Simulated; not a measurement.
# BH7NPSi: a spread of methods and bases

How do the results and run time of BH7NPSi respond when the settings are drawn wide?

The runs use an electronic-structure code, Gaussian basis; the settings change from run to run.

## (1) The molecule

An earlier PBE0-D4 in a triple-zeta def2 set relaxation fixed the geometry.

SMILES `NPB[SiH3]`, 11 atoms, charge 0, spin multiplicity 1.

Atoms are counted from 1 here; the program's logs count them from 0.

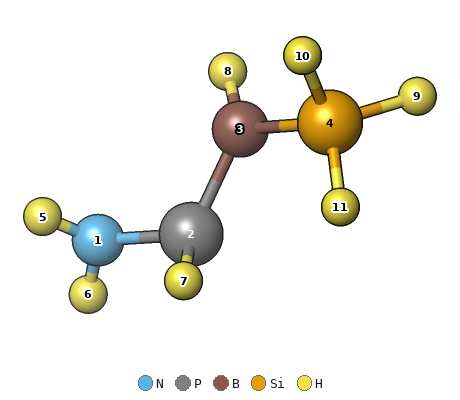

The structure; nitrogen blue, phosphorus grey, boron brown, silicon amber, hydrogen yellow; atoms are numbered from 1 in the order of the file.

Geometry (Å):

```tsv
atom	x (Å)	y (Å)	z (Å)
N1	-0.6194	2.4691	-0.4690
P2	-0.7801	0.8262	-0.1749
B3	0.6158	-0.2539	-0.5110
Si4	0.5444	-2.0699	0.3278
H5	-0.0165	3.0192	0.1211
H6	-1.4455	2.9683	-0.7543
H7	-1.2962	0.6025	1.1204
H8	1.4232	0.0550	-1.3337
H9	0.5440	-3.1608	-0.6872
H10	1.7502	-2.2601	1.1863
H11	-0.6545	-2.2526	1.1951
```

## (2) wB97/aug-cc-pVTZ

This run has relativity set to scalar.

The input, in.yaml:

```yaml
crystal:
  periodic: [false, false, false]
  atoms:
    - {symbol: N, position_ang: [-0.619365, 2.469129, -0.469032]}
    - {symbol: P, position_ang: [-0.780097, 0.826232, -0.174908]}
    - {symbol: B, position_ang: [0.615813, -0.253933, -0.510965]}
    - {symbol: Si, position_ang: [0.544441, -2.069923, 0.327764]}
    - {symbol: H, position_ang: [-0.016458, 3.019231, 0.121144]}
    - {symbol: H, position_ang: [-1.445510, 2.968331, -0.754262]}
    - {symbol: H, position_ang: [-1.296235, 0.602503, 1.120396]}
    - {symbol: H, position_ang: [1.423207, 0.054987, -1.333700]}
    - {symbol: H, position_ang: [0.543961, -3.160798, -0.687229]}
    - {symbol: H, position_ang: [1.750181, -2.260079, 1.186267]}
    - {symbol: H, position_ang: [-0.654536, -2.252581, 1.195126]}
basis:
  gaussian: {orbitals: aug-cc-pVTZ}
hamiltonian: {xc: {name: wB97}, pseudopotentials: {relativity: scalar}}
output: {forces: true}
```

Run with:

```sh
$ dft run in.yaml --threads 2 --pin off --events-out ev --progress --plain --max-ram 4352MiB
```

The log of the run, cut to the lines that bear on the results:

```text
Functional definition: wB97
  name "wB97"
  cite "Chai & Head-Gordon, J. Chem. Phys. 128, 084106 (2008) doi:10.1063/1.2834918"
  cite "Becke, J. Chem. Phys. 107, 8554 (1997) doi:10.1063/1.475007"
[...]
  # The coefficients of nought are those of the uniform gas.
[...]
      + integral(e_c_pw_opposite_spin*poly(b97_u_opposite, 1, cos1, cos2, cos3, cos4))
1553 factors; their error is unknown
823 factors; integrals over basis functions are off by at most 3.2e-5 eV
[...]
mean field -19482.14449816 eV, -715.9556048354 hartree, gradient 3.1e-5 eV, S^2 0.000000; 0 other end points of the search recorded, 0 dependent functions left out
[...]
reference -19482.14447745 eV, -715.9556040745 hartree; 24, 24 occupied and 329, 329 virtual orbitals, 1553 factors
Total energy: -19482.14447745 eV, -715.9556040745 hartree
Relativity: scalar
Atom 0 at    -0.619365     2.469129    -0.469032 Å, force     0.064702     0.392783     0.013583 eV/Å
Atom 1 at    -0.780097     0.826232    -0.174908 Å, force    -0.289017    -0.289953     0.122747 eV/Å
Atom 2 at     0.615813    -0.253933    -0.510965 Å, force     0.103445    -0.005748    -0.087444 eV/Å
Atom 3 at     0.544441    -2.069923     0.327764 Å, force     0.062535    -0.193628     0.079636 eV/Å
Atom 4 at    -0.016458     3.019231     0.121144 Å, force    -0.058135    -0.023458    -0.040463 eV/Å
Atom 5 at    -1.445510     2.968331    -0.754262 Å, force     0.064749    -0.035533     0.004352 eV/Å
Atom 6 at    -1.296235     0.602503     1.120396 Å, force     0.084213     0.048239    -0.082033 eV/Å
Atom 7 at     1.423207     0.054987    -1.333700 Å, force    -0.002525     0.005481     0.025425 eV/Å
Atom 8 at     0.543961    -3.160798    -0.687229 Å, force    -0.005619     0.060280     0.034330 eV/Å
Atom 9 at     1.750181    -2.260079     1.186267 Å, force    -0.053810     0.012040    -0.034056 eV/Å
Atom 10 at    -0.654536    -2.252581     1.195126 Å, force     0.029461     0.029497    -0.036077 eV/Å
Dipole moment:    -0.139027     0.548910     0.163954 e Å
```

Wall time 29 s (2 threads of Arm Neoverse V1, shared host); peak memory 1.2 GiB.

Largest force 0.427 eV/Å, dipole 2.83 D.

## (3) SPW92/def2-TZVPD

Options: coordinates scaled by 1.05, a grid of angular degree 11.

The input, in.yaml:

```yaml
crystal:
  periodic: [false, false, false]
  atoms:
    - {symbol: N, position_ang: [-0.650333, 2.592586, -0.492484]}
    - {symbol: P, position_ang: [-0.819102, 0.867544, -0.183654]}
    - {symbol: B, position_ang: [0.646603, -0.266630, -0.536513]}
    - {symbol: Si, position_ang: [0.571663, -2.173419, 0.344152]}
    - {symbol: H, position_ang: [-0.017281, 3.170192, 0.127201]}
    - {symbol: H, position_ang: [-1.517785, 3.116747, -0.791975]}
    - {symbol: H, position_ang: [-1.361047, 0.632629, 1.176416]}
    - {symbol: H, position_ang: [1.494367, 0.057736, -1.400385]}
    - {symbol: H, position_ang: [0.571159, -3.318838, -0.721591]}
    - {symbol: H, position_ang: [1.837690, -2.373083, 1.245580]}
    - {symbol: H, position_ang: [-0.687262, -2.365210, 1.254882]}
basis:
  gaussian: {orbitals: def2-TZVPD, final_grid: {core_spheres: 5, valence_spheres: 4, degree: 11}}
hamiltonian: {xc: {name: SPW92}}
output: {forces: true}
```

Launched as before.

The log of the run, cut to the lines that bear on the results:

```text
Functional definition: SPW92
  name "SPW92"
  cite "Dirac, Proc. Camb. Phil. Soc. 26, 376 (1930) doi:10.1017/S0305004100016108"
  cite "Slater, Phys. Rev. 81, 385 (1951) doi:10.1103/PhysRev.81.385"
  cite "Perdew & Wang, Phys. Rev. B 45, 13244 (1992) doi:10.1103/PhysRevB.45.13244"
[...]
1251 factors; their error is unknown
[...]
mean field -19359.84630115 eV, -711.4612289919 hartree, gradient 2.8e-5 eV, S^2 0.000000; 0 other end points of the search recorded, 0 dependent functions left out
[...]
reference -19359.84636741 eV, -711.4612314273 hartree; 24, 24 occupied and 199, 199 virtual orbitals, 1251 factors
Total energy: -19359.84636741 eV, -711.4612314273 hartree
Atom 0 at    -0.650333     2.592586    -0.492484 Å, force    -0.149676    -0.377555     0.664364 eV/Å
Atom 1 at    -0.819102     0.867544    -0.183654 Å, force     0.887844     0.651278     0.093043 eV/Å
Atom 2 at     0.646603    -0.266630    -0.536513 Å, force    -0.571831     0.307213     0.221764 eV/Å
Atom 3 at     0.571663    -2.173419     0.344152 Å, force    -0.077962     0.307033    -0.090921 eV/Å
Atom 4 at    -0.017281     3.170192     0.127201 Å, force    -0.979620    -0.881992    -0.829359 eV/Å
Atom 5 at    -1.517785     3.116747    -0.791975 Å, force     1.145760    -0.865831     0.538274 eV/Å
Atom 6 at    -1.361047     0.632629     1.176416 Å, force     0.476362     0.158528    -0.864106 eV/Å
Atom 7 at     1.494367     0.057736    -1.400385 Å, force    -0.730157    -0.245788     0.707948 eV/Å
Atom 8 at     0.571159    -3.318838    -0.721591 Å, force     0.003816     0.700229     0.647138 eV/Å
Atom 9 at     1.837690    -2.373083     1.245580 Å, force    -0.753654     0.146514    -0.551264 eV/Å
Atom 10 at    -0.687262    -2.365210     1.254882 Å, force     0.749117     0.100371    -0.536882 eV/Å
Dipole moment:    -0.172051     0.533599     0.159190 e Å
```

It took 2 s on 2 threads of Arm Neoverse V1, shared host.

Largest force 1.557 eV/Å, dipole 2.80 D.

## (4) B2PLYP/aug-cc-pVDZ

Set apart from the defaults: density fitting with cc-pVTZ-jkfit.

The input, in.yaml:

```yaml
crystal:
  periodic: [false, false, false]
  atoms:
    - {symbol: N, position_ang: [-0.619365, 2.469129, -0.469032]}
    - {symbol: P, position_ang: [-0.780097, 0.826232, -0.174908]}
    - {symbol: B, position_ang: [0.615813, -0.253933, -0.510965]}
    - {symbol: Si, position_ang: [0.544441, -2.069923, 0.327764]}
    - {symbol: H, position_ang: [-0.016458, 3.019231, 0.121144]}
    - {symbol: H, position_ang: [-1.445510, 2.968331, -0.754262]}
    - {symbol: H, position_ang: [-1.296235, 0.602503, 1.120396]}
    - {symbol: H, position_ang: [1.423207, 0.054987, -1.333700]}
    - {symbol: H, position_ang: [0.543961, -3.160798, -0.687229]}
    - {symbol: H, position_ang: [1.750181, -2.260079, 1.186267]}
    - {symbol: H, position_ang: [-0.654536, -2.252581, 1.195126]}
basis:
  gaussian: {orbitals: aug-cc-pVDZ, fitting: {mean_field: cc-pVTZ-jkfit}}
hamiltonian: {xc: {name: B2PLYP}}
```

Launched as before.

The log of the run, cut to the lines that bear on the results:

```text
Functional definition: B2PLYP
  name "B2PLYP"
  cite "Grimme, J. Chem. Phys. 124, 034108 (2006) doi:10.1063/1.2148954"
  cite "Becke, Phys. Rev. A 38, 3098 (1988) doi:10.1103/PhysRevA.38.3098"
  cite "Lee, Yang & Parr, Phys. Rev. B 37, 785 (1988) doi:10.1103/PhysRevB.37.785"
[...]
610 factors; integrals over basis functions are off by at most 2.5e-1 eV
[...]
mean field -19431.94518292 eV, -714.1108140269 hartree, gradient 5.3e-6 eV, S^2 0.000000; 0 other end points of the search recorded, 0 dependent functions left out
12 core orbitals not correlated: weight in the atoms' cores, before any rotation towards them, 1.000 or more for the frozen orbitals, at most 0.000 for the correlated occupied ones
reference -19431.94540848 eV, -714.1108223161 hartree; 12, 12 occupied and 139, 139 virtual orbitals, 610 factors
second order -17.26066768 eV of doubles, -0.00000000 eV of singles
Total energy: -19436.60578876 eV, -714.2820881322 hartree
```

It took 5.5 s on 2 threads of Arm Neoverse V1, shared host.

## (5) BLYP/cc-pVTZ

Changes to in.yaml since step 4:

```diff
@@ -15,3 +15,4 @@
 basis:
-  gaussian: {orbitals: aug-cc-pVDZ, fitting: {mean_field: cc-pVTZ-jkfit}}
-hamiltonian: {xc: {name: B2PLYP}}
+  gaussian: {orbitals: cc-pVTZ}
+hamiltonian: {xc: {name: BLYP}}
+output: {forces: true}
```

Launched as before.

The log of the run, cut to the lines that bear on the results:

```text
Functional definition: BLYP
  name "BLYP"
  cite "Becke, Phys. Rev. A 38, 3098 (1988) doi:10.1103/PhysRevA.38.3098"
  cite "Lee, Yang & Parr, Phys. Rev. B 37, 785 (1988) doi:10.1103/PhysRevB.37.785"
[...]
1347 factors; their error is unknown
[...]
mean field -19446.18953011 eV, -714.6342841307 hartree, gradient 1.1e-5 eV, S^2 0.000000; 0 other end points of the search recorded, 0 dependent functions left out
[...]
reference -19446.18992244 eV, -714.6342985488 hartree; 24, 24 occupied and 202, 202 virtual orbitals, 1347 factors
Total energy: -19446.18992244 eV, -714.6342985488 hartree
Atom 0 at    -0.619365     2.469129    -0.469032 Å, force     0.147871     0.452547    -0.281337 eV/Å
Atom 1 at    -0.780097     0.826232    -0.174908 Å, force    -0.275946    -0.503953    -0.011924 eV/Å
Atom 2 at     0.615813    -0.253933    -0.510965 Å, force     0.265921    -0.091049    -0.114686 eV/Å
Atom 3 at     0.544441    -2.069923     0.327764 Å, force     0.032730    -0.057592    -0.009691 eV/Å
Atom 4 at    -0.016458     3.019231     0.121144 Å, force     0.186175     0.233188     0.186640 eV/Å
Atom 5 at    -1.445510     2.968331    -0.754262 Å, force    -0.262074     0.213292    -0.076529 eV/Å
Atom 6 at    -1.296235     0.602503     1.120396 Å, force    -0.103581    -0.054882     0.221459 eV/Å
Atom 7 at     1.423207     0.054987    -1.333700 Å, force    -0.012481    -0.011006     0.012936 eV/Å
Atom 8 at     0.543961    -3.160798    -0.687229 Å, force     0.004233    -0.101678    -0.055196 eV/Å
Atom 9 at     1.750181    -2.260079     1.186267 Å, force     0.083492    -0.039406     0.066078 eV/Å
Atom 10 at    -0.654536    -2.252581     1.195126 Å, force    -0.066340    -0.039462     0.062249 eV/Å
Dipole moment:    -0.202678     0.622362     0.138521 e Å
```

It took 3.9 s on 2 threads of Arm Neoverse V1, shared host.

Largest force 0.575 eV/Å, dipole 3.21 D.

## (6) B3LYP5/6-31G

Set apart from the defaults: charge +1, multiplicity 2, atoms shaken by 0.03 Å, density fitting with def2-universal-jkfit.

The input, in.yaml:

```yaml
crystal:
  periodic: [false, false, false]
  atoms:
    - {symbol: N, position_ang: [-0.637240, 2.501874, -0.445654]}
    - {symbol: P, position_ang: [-0.787686, 0.802569, -0.163056]}
    - {symbol: B, position_ang: [0.607646, -0.272762, -0.581946]}
    - {symbol: Si, position_ang: [0.541923, -2.090367, 0.322605]}
    - {symbol: H, position_ang: [-0.046950, 3.009327, 0.061030]}
    - {symbol: H, position_ang: [-1.486997, 2.942149, -0.774870]}
    - {symbol: H, position_ang: [-1.298182, 0.651410, 1.166986]}
    - {symbol: H, position_ang: [1.479921, 0.065280, -1.323213]}
    - {symbol: H, position_ang: [0.546765, -3.148257, -0.648392]}
    - {symbol: H, position_ang: [1.739002, -2.280268, 1.153220]}
    - {symbol: H, position_ang: [-0.708768, -2.308697, 1.190639]}
basis:
  gaussian: {orbitals: 6-31G, fitting: {mean_field: def2-universal-jkfit}}
total_charge: 1
magnetization: {spin_polarized: true, initial_magnetization: 1}
hamiltonian: {xc: {name: B3LYP5}}
output: {forces: true}
```

Same command.

The log of the run, cut to the lines that bear on the results:

```text
Functional definition: B3LYP5
  name "B3LYP5"
  cite "Stephens, Devlin, Chabalowski & Frisch, J. Phys. Chem. 98, 11623 (1994) doi:10.1021/j100096a001"
  cite "Becke, Phys. Rev. A 38, 3098 (1988) doi:10.1103/PhysRevA.38.3098"
  cite "Lee, Yang & Parr, Phys. Rev. B 37, 785 (1988) doi:10.1103/PhysRevB.37.785"
  cite "Vosko, Wilk & Nusair, Can. J. Phys. 58, 1200 (1980) doi:10.1139/p80-159"
[...]
534 factors; integrals over basis functions are off by at most 8.6e-2 eV
[...]
mean field -19429.53134872 eV, -714.0221072561 hartree, gradient 2.7e-5 eV, S^2 0.752880; 5 other end points of the search recorded, 0 dependent functions left out
[...]
reference -19429.53159779 eV, -714.0221164094 hartree; 24, 23 occupied and 34, 35 virtual orbitals, 534 factors
Total energy: -19429.53159779 eV, -714.0221164094 hartree
Atom 0 at    -0.637240     2.501874    -0.445654 Å, force    -4.216770    -2.830908    -2.424936 eV/Å
Atom 1 at    -0.787686     0.802569    -0.163056 Å, force    -0.679049     1.311812     0.782959 eV/Å
Atom 2 at     0.607646    -0.272762    -0.581946 Å, force     1.903818    -1.774117    -0.227354 eV/Å
Atom 3 at     0.541923    -2.090367     0.322605 Å, force    -0.814696     0.270142     0.857007 eV/Å
Atom 4 at    -0.046950     3.009327     0.061030 Å, force     3.913270     3.081859     1.967700 eV/Å
Atom 5 at    -1.486997     2.942149    -0.774870 Å, force    -0.054230     0.535639     0.253698 eV/Å
Atom 6 at    -1.298182     0.651410     1.166986 Å, force    -0.735234    -0.287418    -0.289618 eV/Å
Atom 7 at     1.479921     0.065280    -1.323213 Å, force    -0.299127     0.102015     0.093987 eV/Å
Atom 8 at     0.546765    -3.148257    -0.648392 Å, force     0.018322    -0.855517    -1.053586 eV/Å
Atom 9 at     1.739002    -2.280268     1.153220 Å, force     0.530432     0.123379     0.350438 eV/Å
Atom 10 at    -0.708768    -2.308697     1.190639 Å, force     0.433265     0.323115    -0.310295 eV/Å
Dipole moment:    -0.363226     0.895455     0.072255 e Å
```

It took 3.8 s on 2 threads of Arm Neoverse V1, shared host.

Largest force 5.628 eV/Å, ⟨S²⟩ 0.753.

## (7) wB97X-V/STO-3G

Options: multiplicity 3, restricted open-shell orbitals, finite nuclei.

The input, in.yaml:

```yaml
crystal:
  periodic: [false, false, false]
  atoms:
    - {symbol: N, position_ang: [-0.619365, 2.469129, -0.469032]}
    - {symbol: P, position_ang: [-0.780097, 0.826232, -0.174908]}
    - {symbol: B, position_ang: [0.615813, -0.253933, -0.510965]}
    - {symbol: Si, position_ang: [0.544441, -2.069923, 0.327764]}
    - {symbol: H, position_ang: [-0.016458, 3.019231, 0.121144]}
    - {symbol: H, position_ang: [-1.445510, 2.968331, -0.754262]}
    - {symbol: H, position_ang: [-1.296235, 0.602503, 1.120396]}
    - {symbol: H, position_ang: [1.423207, 0.054987, -1.333700]}
    - {symbol: H, position_ang: [0.543961, -3.160798, -0.687229]}
    - {symbol: H, position_ang: [1.750181, -2.260079, 1.186267]}
    - {symbol: H, position_ang: [-0.654536, -2.252581, 1.195126]}
basis:
  gaussian: {orbitals: STO-3G, nuclear_model: gaussian}
magnetization: {spin_polarized: false, initial_magnetization: 2}
hamiltonian: {xc: {name: wB97X-V}}
output: {forces: true}
```

Same command.

The log of the run, cut to the lines that bear on the results:

```text
Functional definition: wB97X-V
  name "wB97X-V"
  cite "Mardirossian & Head-Gordon, Phys. Chem. Chem. Phys. 16, 9904 (2014) doi:10.1039/C3CP54374A"
  cite "Becke, J. Chem. Phys. 107, 8554 (1997) doi:10.1063/1.475007"
  cite "Vydrov & Van Voorhis, J. Chem. Phys. 133, 244103 (2010) doi:10.1063/1.3521275"
[...]
      + integral(e_c_pw_opposite_spin*poly(b97_u_opposite, cos0, cos1)) + vv10(b, c)
419 factors; integrals over basis functions are off by at most 5.8e-5 eV
191 factors; integrals over basis functions are off by at most 3.1e-6 eV
[...]
mean field -19213.48006346 eV, -706.0823689676 hartree, gradient 1.8e-5 eV, S^2 2.000000; 4 other end points of the search recorded, 0 dependent functions left out
[...]
reference -19213.48006218 eV, -706.0823689205 hartree; 25, 23 occupied and 10, 12 virtual orbitals, 419 factors
Total energy: -19213.48006218 eV, -706.0823689205 hartree
[...]
Atom 1 at    -0.780097     0.826232    -0.174908 Å, force    -2.515745    -0.153110    -0.313185 eV/Å
Atom 2 at     0.615813    -0.253933    -0.510965 Å, force     3.000061    -3.334768    -0.753521 eV/Å
Atom 3 at     0.544441    -2.069923     0.327764 Å, force     0.474404     0.983866    -0.106245 eV/Å
Atom 4 at    -0.016458     3.019231     0.121144 Å, force     1.011467     0.916454     0.738180 eV/Å
Atom 5 at    -1.445510     2.968331    -0.754262 Å, force    -1.236369     0.813848    -0.188708 eV/Å
Atom 6 at    -1.296235     0.602503     1.120396 Å, force    -0.256825     0.296170     0.504271 eV/Å
Atom 7 at     1.423207     0.054987    -1.333700 Å, force    -0.860157     0.032109     0.796128 eV/Å
Atom 8 at     0.543961    -3.160798    -0.687229 Å, force    -0.040440     0.684929     0.853865 eV/Å
Atom 9 at     1.750181    -2.260079     1.186267 Å, force    -1.014945    -0.226117    -0.533141 eV/Å
Atom 10 at    -0.654536    -2.252581     1.195126 Å, force     0.905653     0.000556    -0.613384 eV/Å
Dipole moment:    -0.876869     0.983659     0.264408 e Å
```

It took 9.5 s on 2 threads of Arm Neoverse V1, shared host.

Largest force 4.548 eV/Å, dipole 6.46 D.

## (8) wPBEh/cc-pVTZ

Options: atoms shaken by 0.15 Å.

The input, in.yaml:

```yaml
crystal:
  periodic: [false, false, false]
  atoms:
    - {symbol: N, position_ang: [-0.492714, 2.463894, -0.570757]}
    - {symbol: P, position_ang: [-0.901956, 1.003931, -0.261944]}
    - {symbol: B, position_ang: [0.616240, -0.483786, -0.495936]}
    - {symbol: Si, position_ang: [0.546178, -2.265525, 0.430588]}
    - {symbol: H, position_ang: [0.288977, 2.976358, 0.212335]}
    - {symbol: H, position_ang: [-1.595826, 3.077191, -0.801752]}
    - {symbol: H, position_ang: [-1.192537, 0.430408, 0.739302]}
    - {symbol: H, position_ang: [1.662210, 0.055868, -1.211691]}
    - {symbol: H, position_ang: [0.653753, -3.204214, -0.804530]}
    - {symbol: H, position_ang: [1.634607, -2.300659, 1.086809]}
    - {symbol: H, position_ang: [-0.575202, -2.478596, 1.367773]}
basis:
  gaussian: {orbitals: cc-pVTZ}
hamiltonian: {xc: {name: wPBEh}}
output: {forces: true}
```

Same command.

The log of the run, cut to the lines that bear on the results:

```text
Functional definition: wPBEh
  name "wPBEh"
  cite "Heyd, Scuseria & Ernzerhof, J. Chem. Phys. 118, 8207 (2003) doi:10.1063/1.1564060"
  cite "Krukau, Vydrov, Izmaylov & Scuseria, J. Chem. Phys. 125, 224106 (2006) doi:10.1063/1.2404663"
  cite "Heyd & Scuseria, J. Chem. Phys. 120, 7274 (2004) doi:10.1063/1.1668634"
  cite "Ernzerhof & Perdew, J. Chem. Phys. 109, 3313 (1998) doi:10.1063/1.476928"
  cite "Perdew, Burke & Ernzerhof, Phys. Rev. Lett. 77, 3865 (1996) doi:10.1103/PhysRevLett.77.3865"
  parent pbe
[...]
1378 factors; their error is unknown
127 factors; integrals over basis functions are off by at most 9.5e-7 eV
[...]
mean field -19433.73226330 eV, -714.1764880193 hartree, gradient 4.4e-5 eV, S^2 0.000000; 0 other end points of the search recorded, 0 dependent functions left out
[...]
Atom 1 at    -0.901956     1.003931    -0.261944 Å, force     2.472410    -6.225899    -8.217567 eV/Å
Atom 2 at     0.616240    -0.483786    -0.495936 Å, force    -0.009951     4.133901    -1.047484 eV/Å
Atom 3 at     0.546178    -2.265525     0.430588 Å, force    -4.673183     0.334517    -4.629507 eV/Å
Atom 4 at     0.288977     2.976358     0.212335 Å, force    -3.327689    -1.194461    -3.092625 eV/Å
Atom 5 at    -1.595826     3.077191    -0.801752 Å, force     4.973605    -1.761546     1.246892 eV/Å
Atom 6 at    -1.192537     0.430408     0.739302 Å, force    -2.354346    -2.423153     8.319595 eV/Å
Atom 7 at     1.662210     0.055868    -1.211691 Å, force    -1.868066    -1.458947     1.346436 eV/Å
Atom 8 at     0.653753    -3.204214    -0.804530 Å, force    -0.276434     0.138122     1.012313 eV/Å
Atom 9 at     1.634607    -2.300659     1.086809 Å, force     5.439846    -0.419357     3.327958 eV/Å
Atom 10 at    -0.575202    -2.478596     1.367773 Å, force    -0.307878    -0.179323    -0.095740 eV/Å
Dipole moment:    -0.114291     0.506571     0.343289 e Å
```

Run time: 7 s. Hardware: 2 threads of Arm Neoverse V1, shared host; peak memory 0.61 GiB.

Largest force 10.602 eV/Å, dipole 2.99 D.

[end of part 1 of 2]
